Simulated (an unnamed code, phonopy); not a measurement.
# SrO: B_T against temperature, fitted and tested on a withheld row

The database entry behind the starting cell differs from later determinations by our own check (about 0.5 % short), so it need not match the best structure at ambient conditions.

System: SrO, 1 Sr and 1 O in the cell, space group Fm-3m. Cell as run: a = 3.581, b = 3.581, c = 3.581 Å, angles 60.0, 60.0, 60.0°, 2 atoms. From the study “SrO (Fm-3m): a volume series of phonon spectra”.

Method: DFT LDA, scalar-relativistic, plane waves, PAW (unnamed code). Settings shared by all rows: cutoff 420 eV.

Phonopy-qha, vinet fit of F(V) at each temperature; no electronic free energy.

Computed values, one withheld:

```csv
temperature (K),B_T (GPa)
100,101.52
150,100.37
200,99.05
250,97.66
300,96.21
350,?
400,93.21
450,91.67
500,90.10
550,88.51
600,86.90
650,85.27
700,83.61
750,81.93
800,80.23
850,78.51
```

What B_T should the row at temperature = 350 K hold? Fit a suitable law to the other rows.

**Law.** Once most modes are excited, both the growth of the volume and the vibrations' own part of the curvature go almost in proportion to T, so B_T is close to a straight line. Only rows from 300 K up are used. In symbols, B_T = c0 + c1 τ, τ = T/100 K, with B_T in GPa.

**Fit.** Least squares on 11 rows: the means are 5.95455 for τ and 86.9227 for the value; the sums about the means are Sxx = 30.2273 and Sxy = -97.5736. So c1 = Sxy/Sxx = -3.228 and c0 = 86.9227 − c1 × 5.95455 = 106.144.

```csv
temperature (K),τ,computed,fit,computed − fit
300,3,96.21,96.460,-0.250
400,4,93.21,93.232,-0.022
450,4.5,91.67,91.618,0.052
500,5,90.10,90.004,0.096
550,5.5,88.51,88.390,0.120
600,6,86.90,86.776,0.124
650,6.5,85.27,85.162,0.108
700,7,83.61,83.548,0.062
750,7.5,81.93,81.934,-0.004
800,8,80.23,80.320,-0.090
850,8.5,78.51,78.706,-0.196
```

The modulus falls by 3.23 GPa for each 100 K, 3.3 % of its value at 300 K.

**Prediction.** At temperature = 350 K, τ = 3.5, so the law predicts 94.846 GPa. The computed value is 94.72 GPa, 0.126 below the prediction (0.1 % of it). The row lies between fitted rows, so this is an interpolation. The miss is about equal to the rms residual of the fit, 0.123.

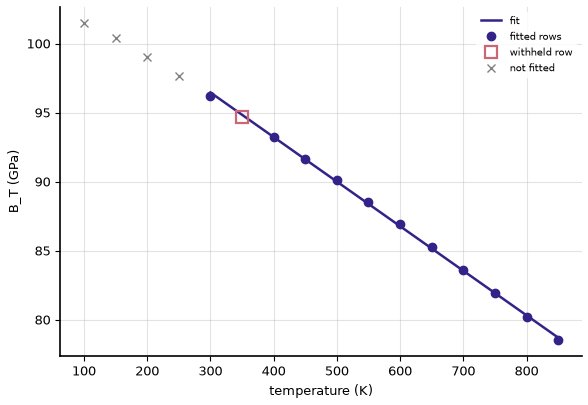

The rows, the fitted law and the withheld row.

Wall times in the study that this comes from, which may hold more runs than are used here (unnamed code, LDA, SrO, 2 atoms, cutoff 420 eV), all on 4 threads of Arm Neoverse V1, shared host:

| run | k-mesh | q-mesh | runs | wall time |
| --- | --- | --- | --- | --- |
| SCF | 6×6×6 | – | 1 | 0.33 s |
| cell relaxation | 8×8×8 | – | 2 | 1.1 to 2.4 s each |
| DFPT phonons | 8×8×8 | 4×4×4 | 6 | 40 to 53 s each |
| SCF | 8×8×8 | – | 5 | 0.34 to 0.43 s each |

[Logs are printed without paths, hosts, clocks, repeated set-up lines and the standing remarks that a program may print on its own settings, such as how far it seeks lower states.]

[Hosts, paths, dates, database ids (printed as entryN), source tags and the programs' standing remarks are cut or masked in the printed files.]

[A step with changed settings may run another functional than the one named; its input shows which.]

[Pressures of single members of a volume series are the stress at the run's cutoff; with an incomplete basis they can lie off −dE/dV of the same runs, and they are not shown converged.]
